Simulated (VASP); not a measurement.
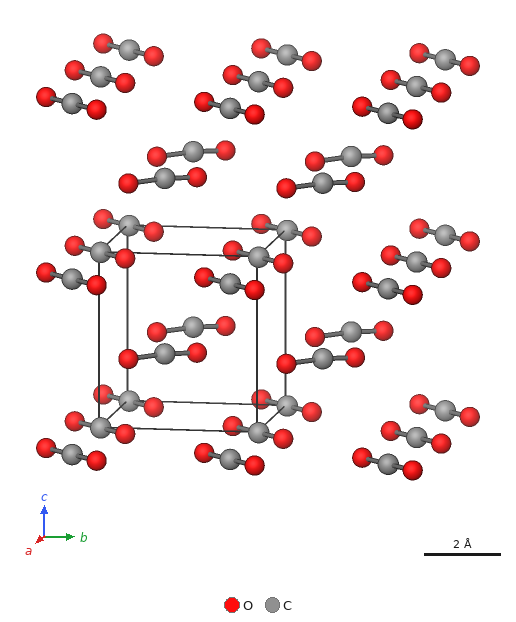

**Figure 1.** The input geometry (ball-and-stick view of the cell of the calculation, repeated 2 × 2 × 2, seen slightly off an axis). Near neighbours in the crystal (not all of them lie inside the picture): O has 1 C at 1.02 to 1.22 Å; C has 2 O at 1.02 to 1.22 Å.

Run report: CO₂, single-point calculation

CO₂ (P1, 6 atoms in the cell), computed with Kohn-Sham DFT of a periodic cell, r2SCAN, VASP PAW PBE potentials, recommended, no spin polarisation (VASP 6.6.1).

The structure derives from a Materials Project entry. It belongs to a series of runs on one base structure; here: grid = ENCUT=460 k=6x6x5 ISMEAR=0 SIGMA=0.05 PREC=Normal EDIFF=0.0001 LREAL=Auto ADDGRID=False LASPH=True; atoms moved at random by about 0.1 A.

**INCAR**
```
PREC = Normal
ENCUT = 460
EDIFF = 1E-4
ISMEAR = 0
SIGMA = 0.05
LREAL = Auto
LASPH = True
NELM = 100
ALGO = Normal
ISIF = 2
LWAVE = False
LCHARG = False
METAGGA = R2SCAN
LMIXTAU = True
ADDGRID = False
```

**KPOINTS**
```
regular mesh
0
Gamma
  6 6 5
```

**POSCAR**
```
CO2
1.0
    4.2272127900      0.0000000000      0.0000000000
    0.0000000000      4.2272127900      0.0000000000
    0.0000000000      0.0000000000      4.6877715900
O C
4 2
Direct
    0.7998550000      0.8106260000     -0.0015650000
    0.2049920000      0.2030910000     -0.0012650000
    0.6721320000      0.3073690000      0.5000860000
    0.3101930000      0.6757250000      0.4907480000
   -0.0081430000      0.0098620000     -0.0042660000
    0.4753520000      0.5019460000      0.5043420000
```

Run on 1 thread of Intel Xeon (Granite Rapids), 128 GiB of memory available, shared host.

Run as:
```bash
cat potpaw_PBE.64/O/POTCAR potpaw_PBE.64/C/POTCAR > POTCAR
mpirun -np 1 vasp_std > vasp.out
```

**OSZICAR**
```
N       E                     dE             d eps       ncg     rms          rms(c)
DAV:   1     0.177174992147E+03    0.17717E+03   -0.16443E+04  3688   0.135E+03
DAV:   2    -0.524028641321E+02   -0.22958E+03   -0.22348E+03  5196   0.320E+02
DAV:   3    -0.639110766714E+02   -0.11508E+02   -0.11469E+02  4292   0.794E+01
DAV:   4    -0.640400124210E+02   -0.12894E+00   -0.12861E+00  4656   0.904E+00
DAV:   5    -0.640422010012E+02   -0.21886E-02   -0.21874E-02  4128   0.116E+00    0.135E+01
DAV:   6    -0.530767648193E+02    0.10965E+02   -0.65184E+00  4368   0.179E+01    0.730E+00
DAV:   7    -0.485215100438E+02    0.45553E+01   -0.12015E+00  4364   0.107E+01    0.349E+00
DAV:   8    -0.541639547167E+02   -0.56424E+01   -0.25022E+00  4272   0.113E+01    0.182E+00
DAV:   9    -0.508891943623E+02    0.32748E+01   -0.33464E-01  3900   0.560E+00    0.914E-01
DAV:  10    -0.517309703682E+02   -0.84178E+00   -0.23127E-01  3756   0.517E+00    0.413E-01
DAV:  11    -0.495711728078E+02    0.21598E+01   -0.24233E-01  4112   0.445E+00    0.112E-01
DAV:  12    -0.496687367087E+02   -0.97564E-01   -0.36489E-02  3988   0.221E+00    0.850E-02
DAV:  13    -0.496735671479E+02   -0.48304E-02   -0.36633E-03  4396   0.606E-01    0.442E-02
DAV:  14    -0.496759809367E+02   -0.24138E-02   -0.16794E-03  4028   0.463E-01    0.381E-02
DAV:  15    -0.496763892853E+02   -0.40835E-03   -0.12193E-03  4284   0.368E-01    0.102E-02
DAV:  16    -0.496770381118E+02   -0.64883E-03   -0.49185E-04  4088   0.267E-01    0.853E-03
DAV:  17    -0.496770772683E+02   -0.39157E-04   -0.62443E-05  2780   0.847E-02
   1 F= -.49677077E+02 E0= -.49677077E+02  d E =-.590770E-15
```

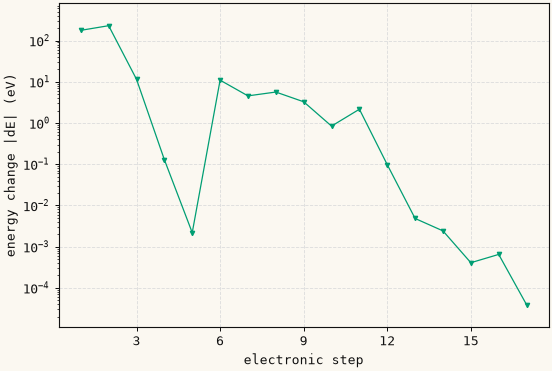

**Figure 2.** Convergence of the self-consistent field: energy change |dE| against the electronic step. It takes 17 electronic steps. The density is held fixed in the first few steps, and dE rises again when its update begins.

**Parts of OUTCAR**
```
PREC = Normal
   ENCUT = 460
   EDIFF = 1E-4
   ISMEAR = 0
   LREAL = Auto
   LASPH = True
   NELM = 100
   ISIF = 2
   METAGGA = R2SCAN

 Found     92 irreducible k-points:

 Following reciprocal coordinates:
            Coordinates               Weight
  0.000000  0.000000  0.000000      1.000000
  0.166667  0.000000  0.000000      2.000000
  0.000000  0.166667  0.000000      2.000000
  0.333333  0.000000  0.000000      2.000000
  0.000000  0.333333  0.000000      2.000000
  0.500000  0.000000  0.000000      1.000000
   k-points           NKPTS =     92   k-points in BZ     NKDIM =     92   number of bands    NBANDS=     20
   number of dos      NEDOS =    301   number of ions     NIONS =      6
   total plane-waves  NPLWV =  16128
   dimension x,y,z NGX =    24 NGY =   24 NGZ =   28
   dimension x,y,z NGXF=    48 NGYF=   48 NGZF=   56
   ions per type =               4   2
   NGX,Y,Z   is equivalent  to a cutoff of   9.44,  9.44,  9.93 a.u.
   NGXF,Y,Z  is equivalent  to a cutoff of  18.88, 18.88, 19.86 a.u.
 SYSTEM =  unknown system
   PREC   = normal    normal or accurate (medium, high low for compatibility)
   ISTART =      0    job   : 0-new  1-cont  2-samecut
   ICHARG =      2    charge: 1-file 2-atom 10-const
   ISPIN  =      1    spin polarized calculation?
   LNONCOLLINEAR =      F non collinear calculations
   LSORBIT =      F    spin-orbit coupling
   LASPH  =      T    aspherical Exc in radial PAW
   ENCUT  =  460.0 eV  33.81 Ry    5.81 a.u.   7.39  7.39  8.20*2*pi/ulx,y,z
   NELM   =    100;   NELMIN=  2; NELMDL= -5     # of ELM steps
   EDIFF  = 0.1E-03   stopping-criterion for ELM
   LREAL  =      T    real-space projection
   EDIFFG = 0.1E-02   stopping-criterion for IOM
   NSW    =      0    number of steps for IOM
   IBRION =     -1    ionic relax: 0-MD 1-quasi-New 2-CG
   NFREE  =      0    steps in history (QN), initial steepest desc. (CG)
   ISIF   =      2    stress and relaxation
   ISYM   =      2    0-nonsym 1-usesym 2-fastsym
   POTIM  = 0.5000    time-step for ionic-motion
   TEBEG  =    0.0;   TEEND  =   0.0 temperature during run
   PSTRESS=    0.0 pullay stress
   NELECT =      32.0000    total number of electrons
   NUPDOWN=      -1.0000    fix difference up-down
   EMIN   =  10.00;   EMAX   =-10.00  energy-range for DOS
   EFERMI =   0.00;   METHOD = LEGACY
   ISMEAR =     0;   SIGMA  =   0.05  broadening in eV -4-tet -1-fermi 0-gaus
   EFERMI_NEDOS =   21; number of points for ismear=-14 and -15
   IALGO  =     38    algorithm
   IMIX   =      4    mixing-type and parameters
     AMIX     =   0.40;   BMIX     =  1.00
     AMIX_MAG =   1.60;   BMIX_MAG =  1.00
  volume/ion in A,a.u.               =      13.96        94.21
  Fermi-wavevector in a.u.,A,eV,Ry     =   1.187864  2.244737 19.198094  1.411020
  Thomas-Fermi vector in A             =   2.324006
   LORBIT       =      0    0 simple, 1 ext, 2 COOP (PROOUT), +10 PAW based schemes
   METAGGA = R2SCAN    functional components
   LHFCALC =     F    Hartree Fock is set to
   AEXX    =    0.0000 exact exchange contribution
   IVDW    =     0    specifies the selected vdW correction
   LEPSILON=     F    determine dielectric tensor
   LRPA    =     F    only Hartree local field effects (RPA)
 non-spin polarized calculation
 Gauss-broadening in eV      SIGMA  =   0.05
  energy-cutoff  :      460.00
  volume of cell :       83.77
 maximum number of plane-waves:      1905
   NGX = 15   NGY = 15   NGZ = 17

 number of electron      31.9999994 magnetization

 Free energy of the ion-electron system (eV)
  ---------------------------------------------------
  ext. energy  EPLUGINS =         0.00000000
  ---------------------------------------------------
  free energy    TOTEN  =       -49.67707727 eV

  energy without entropy =      -49.67707727  energy(sigma->0) =      -49.67707727

 E-fermi :  -3.2201     XC(G=0):  -8.5217     alpha+bet : -5.9687

 val. band max:       -3.4798935704   @ k =   0.5000   0.5000   0.4000
 cond. band min:       3.5469880399   @ k =   0.0000   0.0000   0.0000
 fundamental gap:      7.0268816103
 Fermi energy:        -3.2200970959

 k-point     1 :       0.0000    0.0000    0.0000
  band No.  band energies     occupation
      1     -27.6937      2.00000
      2     -25.3633      2.00000
      3     -24.1500      2.00000
      4     -23.8860      2.00000
      5      -9.5744      2.00000
      6      -9.2346      2.00000
      7      -9.0665      2.00000
      8      -8.8176      2.00000
      9      -7.8796      2.00000
     10      -7.7857      2.00000
     11      -7.4492      2.00000
     12      -7.1053      2.00000
     13      -4.8705      2.00000
     14      -4.0952      2.00000
     15      -4.0235      2.00000
     16      -3.8867      2.00000
     17       3.5470      0.00000
     18       4.4934      0.00000
     19       4.5863      0.00000
     20       6.4841      0.00000

 k-point     2 :       0.1667    0.0000    0.0000
  band No.  band energies     occupation
      1     -27.6904      2.00000
      2     -25.3538      2.00000
      3     -24.1522      2.00000
      4     -23.8949      2.00000
      5      -9.5582      2.00000
      6      -9.1855      2.00000
      7      -9.1058      2.00000
      8      -8.8067      2.00000
      9      -7.9211      2.00000
     10      -7.8486      2.00000
     11      -7.5006      2.00000
     12      -7.2012      2.00000
     13      -4.6970      2.00000
     14      -4.1270      2.00000
     15      -3.9724      2.00000
     16      -3.8721      2.00000
     17       3.8596      0.00000
     18       4.5671      0.00000
     19       4.6409      0.00000
     20       6.5218      0.00000

 k-point     3 :       0.0000    0.1667    0.0000
  band No.  band energies     occupation
      1     -27.6903      2.00000
      2     -25.3543      2.00000
      3     -24.1565      2.00000
      4     -23.8898      2.00000
      5      -9.5610      2.00000
      6      -9.1842      2.00000
      7      -9.1080      2.00000
      8      -8.8052      2.00000
      9      -7.9019      2.00000
     10      -7.8724      2.00000
     11      -7.5038      2.00000
     12      -7.1858      2.00000
     13      -4.7093      2.00000
     14      -4.1342      2.00000
     15      -3.9710      2.00000
     16      -3.8616      2.00000
     17       3.8553      0.00000
     18       4.5837      0.00000
     19       4.6381      0.00000
     20       6.5038      0.00000

 k-point     4 :       0.3333    0.0000    0.0000
  band No.  band energies     occupation
      1     -27.6845      2.00000
      2     -25.3350      2.00000
      3     -24.1580      2.00000
      4     -23.9131      2.00000
      5      -9.5479      2.00000
      6      -9.1113      2.00000
      7      -9.0682      2.00000
      8      -8.8301      2.00000
      9      -8.1131      2.00000
     10      -7.8899      2.00000
     11      -7.6162      2.00000
     12      -7.3425      2.00000
     13      -4.3461      2.00000
     14      -4.1820      2.00000
     15      -3.9182      2.00000
     16      -3.8503      2.00000
     17       4.4456      0.00000
     18       4.7469      0.00000
     19       5.0222      0.00000
     20       6.5922      0.00000

 k-point     5 :       0.0000    0.3333    0.0000
  band No.  band energies     occupation
      1     -27.6843      2.00000
      2     -25.3366      2.00000
      3     -24.1708      2.00000
      4     -23.8978      2.00000
      5      -9.5591      2.00000
      6      -9.1090      2.00000
      7      -9.0635      2.00000
      8      -8.8346      2.00000
      9      -8.1067      2.00000
     10      -7.9005      2.00000
     11      -7.6267      2.00000
     12      -7.3075      2.00000
     13      -4.3867      2.00000
     14      -4.1959      2.00000
     15      -3.9062      2.00000
     16      -3.8269      2.00000
     17       4.4649      0.00000
     18       4.7341      0.00000
     19       5.0426      0.00000
     20       6.5443      0.00000

 k-point     6 :       0.5000    0.0000    0.0000
  band No.  band energies     occupation
      1     -27.6816      2.00000
      2     -25.3253      2.00000
      3     -24.1614      2.00000
      4     -23.9224      2.00000
      5      -9.5547      2.00000
      6      -9.0795      2.00000
      7      -9.0061      2.00000
      8      -8.8316      2.00000
      9      -8.2694      2.00000
     10      -7.8798      2.00000
     11      -7.6824      2.00000
     12      -7.3961      2.00000
     13      -4.2067      2.00000
     14      -4.1183      2.00000
     15      -3.9603      2.00000
     16      -3.8417      2.00000
     17       4.5835      0.00000
     18       4.8042      0.00000
     19       5.8980      0.00000
     20       6.4132      0.00000

 [... further k-points ...]

------------------------ aborting loop because EDIFF is reached ----------------------------------------

  FORCE on cell =-STRESS in cart. coord.  units (eV):
  Direction    XX          YY          ZZ          XY          YZ          ZX
  --------------------------------------------------------------------------------------
  -------------------------------------------------------------------------------------
  Total       10.0606386     11.8060303     -0.3483787    -16.8824946     -1.2007873      1.0927702
  in kB      192.4249877    225.8082544     -6.6632717   -322.9033407    -22.9668797     20.9008899
  external PRESSURE =     137.1899901 kB  Pullay stress =       0.0000000 kB

 VOLUME and BASIS-vectors are now :
 -----------------------------------------------------------------------------
  energy-cutoff  :      460.00
  volume of cell :       83.77
      direct lattice vectors                 reciprocal lattice vectors
     4.227212790  0.000000000  0.000000000     0.236562494  0.000000000  0.000000000
     0.000000000  4.227212790  0.000000000     0.000000000  0.236562494  0.000000000
     0.000000000  0.000000000  4.687771590     0.000000000  0.000000000  0.213320974

 POSITION                                       TOTAL-FORCE (eV/Angst)
 -----------------------------------------------------------------------------------
      3.38116      3.42669      4.68044         0.328682      0.586005     -0.086706
      0.86654      0.85851      4.68184        -3.180902     -2.573717     -0.127495
      2.84124      1.29931      2.34429         0.829659     -0.955673      0.350297
      1.31125      2.85643      2.30051       -18.244252     18.954952     -1.195463
      4.19279      0.04169      4.66777         2.759966      2.022236      0.203090
      2.00941      2.12183      2.36424        17.506847    -18.033804      0.856277
 -----------------------------------------------------------------------------------
    total drift:                               -0.001881     -0.001582     -0.009014

  FREE ENERGIE OF THE ION-ELECTRON SYSTEM (eV)
  ---------------------------------------------------
  free  energy   TOTEN  =       -49.6770772683 eV

  energy  without entropy=      -49.6770772683  energy(sigma->0) =      -49.67707727
```

**CONTCAR**
```
CO2
   1.00000000000000
     4.2272127900000003    0.0000000000000000    0.0000000000000000
     0.0000000000000000    4.2272127900000003    0.0000000000000000
     0.0000000000000000    0.0000000000000000    4.6877715899999997
  O               C
     4     2
Direct
     0.7998550000000009    0.8106259999999992    0.9984350000000006
     0.2049919999999972    0.2030910000000006    0.9987350000000035
     0.6721319999999977    0.3073690000000013    0.5000860000000031
     0.3101929999999982    0.6757249999999999    0.4907480000000035
     0.9918570000000031    0.0098619999999983    0.9957339999999988
     0.4753520000000009    0.5019459999999967    0.5043420000000012

  0.00000000E+00  0.00000000E+00  0.00000000E+00
  0.00000000E+00  0.00000000E+00  0.00000000E+00
  0.00000000E+00  0.00000000E+00  0.00000000E+00
  0.00000000E+00  0.00000000E+00  0.00000000E+00
  0.00000000E+00  0.00000000E+00  0.00000000E+00
  0.00000000E+00  0.00000000E+00  0.00000000E+00
```

**Key numbers**

| quantity | value |
| --- | --- |
| outcome | converged |
| space group (tolerance 0.01 Å) | P1 (1) |
| electrons treated | 32 |
| free energy | −49.6771 eV |
| Fermi energy | −3.220 eV |
| gap on the k-point mesh | 7.03 eV |
| pressure | 13.72 GPa |
| largest force (length of the vector) | 26.336 eV/Å |
| wall time | 83 s |
| peak memory | 0.2 GiB |

Settings chosen away from the usual ones: grid = ENCUT=460 k=6x6x5 ISMEAR=0 SIGMA=0.05 PREC=Normal EDIFF=0.0001 LREAL=Auto ADDGRID=False LASPH=True; atoms moved at random by about 0.1 A. The settings depart from the standard set-up of this series, which can bear on the numbers.
